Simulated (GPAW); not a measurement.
# A resonance of the O K edge of TiO2 (Rutile, P4_2/mnm) against bond length

The cell was scaled uniformly, with the atoms at fixed fractional places, and the O K spectrum of atom 3 (2 Ti at 1.95 Å and 1 Ti at 1.98 Å (distorted trigonal planar, site symmetry m2m) at V × 1) was computed each time (GPAW, LDA, full core hole (charged cell), 12-atom cell with 5.5 Å between holes, 6×6×6 k points, dipole transitions, Gaussian full width 0.9 eV up to 4 eV, rising linearly to 3.5 eV at 25 eV). One of the maxima over 12 eV that can be followed through the series is drawn at random; its energy counts from each run's own zero, the lowest empty level, and is refined by a parabola through three grid points.

| volume | nearest distance R (Å) | maximum (eV) |
| --- | --- | --- |
| V × 0.94 | 1.907 | 13.08 |
| V × 0.97 | 1.927 | 12.97 |
| V × 1 | 1.947 | ? |
| V × 1.03 | 1.966 | 12.80 |
| V × 1.06 | 1.985 | 12.74 |

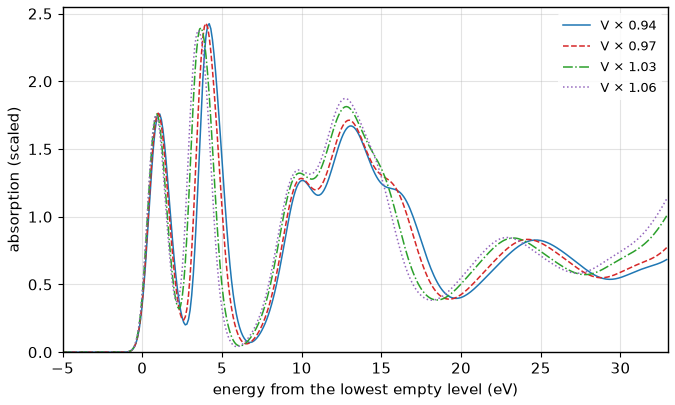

The spectra of the runs whose value is given.

Q: A scattering resonance should follow E = a + b/R². Fit this to the given rows and predict the maximum at V × 1.

With x = 1/R²: 0.27498, 0.26930, 0.25872 and 0.25379 Å⁻², mean 0.26420; the mean of E is 12.898 eV. Σ(x − x̄)(E − Ē) = 0.004511 and Σ(x − x̄)² = 0.0002806, so b = 16.1 eV Å² and a = 12.898 − 16.1 × 0.26420 = 8.65 eV. The line passes the given rows within 0.01 eV. At R = 1.947 Å, x = 0.26380 and E = 12.89 eV. The run gives 12.88 eV: the interpolation misses by +0.01 eV, against a total move of 0.34 eV over the series. The offset a shouldn't be read as the rule's energy origin: the zero itself moves with volume. Over so small a range of R any smooth trend fits this form. The holes are only 5.5 Å apart, so the shape is probably not converged with cell size; no larger cell was run here. The mesh is coarse (0.24 Å⁻¹ between points), so small maxima may be mesh ripples.

Wall times in the study that this comes from, which may hold more runs than are used here (GPAW, LDA, TiO2, cutoff 500 eV), all on 4 MPI ranks of Arm Neoverse V1, shared host:

| run | atoms | k-mesh | spectrum's k-mesh | empty bands | core hole | wall time |
| --- | --- | --- | --- | --- | --- | --- |
| SCF | 6 | 6×6×8 | – | – | – | 19 s |
| core-level spectrum | 12 | 4×4×4 | 6×6×6 | 97 | FCH | 3.4 min |
| core-level spectrum | 12 | 4×4×4 | 6×6×6 | 93 | FCH | 3.3 min |
| core-level spectrum | 12 | 4×4×4 | 6×6×6 | 95 | FCH | 3.1 min |
| core-level spectrum | 12 | 4×4×4 | 6×6×6 | 99 | FCH | 3.5 min |
| core-level spectrum | 12 | 4×4×4 | 6×6×6 | 102 | FCH | 3.7 min |

[Hosts, paths, dates, database ids (printed as entryN), source tags and the programs' standing remarks are cut or masked in the printed files.]

[Lists of maxima count a maximum above −3 eV only where it reaches 4 % of the highest in the window and stands out from its surroundings by 2 % of it (1.5 % where it reaches 55 %); shoulders and weaker maxima are passed over, and of the rest the first, up to two pre-edge ones and the few strongest are named.]
